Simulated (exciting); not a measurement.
# The Be K absorption edge of BeF₂ from the Bethe–Salpeter equation

BeF₂, trigonal, space group P3₁21 (No. 152); a = 4.688 Å and c = 5.185 Å. The absorbing Be atom has four F at 1.53 Å as nearest neighbours. The all-electron program exciting solved the Bethe–Salpeter equation for the Be K edge on LDA bands, with 34 empty bands on 3 × 3 × 3 k-points and a Lorentzian half width of 0.45 eV. The legend names which part of the interaction between the excited electron and the core hole is kept.

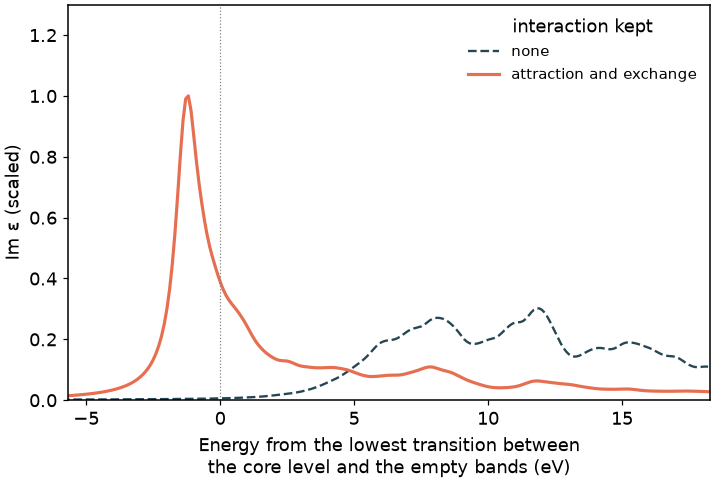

In the range drawn the curve without any interaction is highest at 11.9 eV, the one with the full interaction at −1.2 eV. Of the absorption drawn, the part below 3 eV rises from 2 to 69 %: the attraction between the electron and the hole moves weight down. The maximum at −1.2 eV lies under the onset: there the electron is bound to the core hole. On 27 k-points such energies aren't converged. With 27 k-points the small features at higher energy aren't all real. The computed onset is no measured edge energy, so only energy differences are shown.

Wall times of the underlying runs (exciting, LDA, LAPW, BeF2, 9 atoms), on shared hosts:

| run | k-mesh | empty bands | hardware | wall time |
| --- | --- | --- | --- | --- |
| SCF | 4×4×3 | – | 4 MPI ranks of Intel Xeon at 2.50GHz (Skylake/Cascade Lake) | 3.5 min |
| core-level BSE | 3×3×3 | 34 | 4 MPI ranks of Intel Xeon at 2.50GHz (Skylake/Cascade Lake) | 24 min |
| independent-particle core spectrum, from stored matrix elements | 3×3×3 | 34 | 4 threads of Intel Xeon at 2.50GHz (Skylake/Cascade Lake) | 3 s |

Each time is that of one step. Some steps read the files of earlier runs, which need not all be listed here.
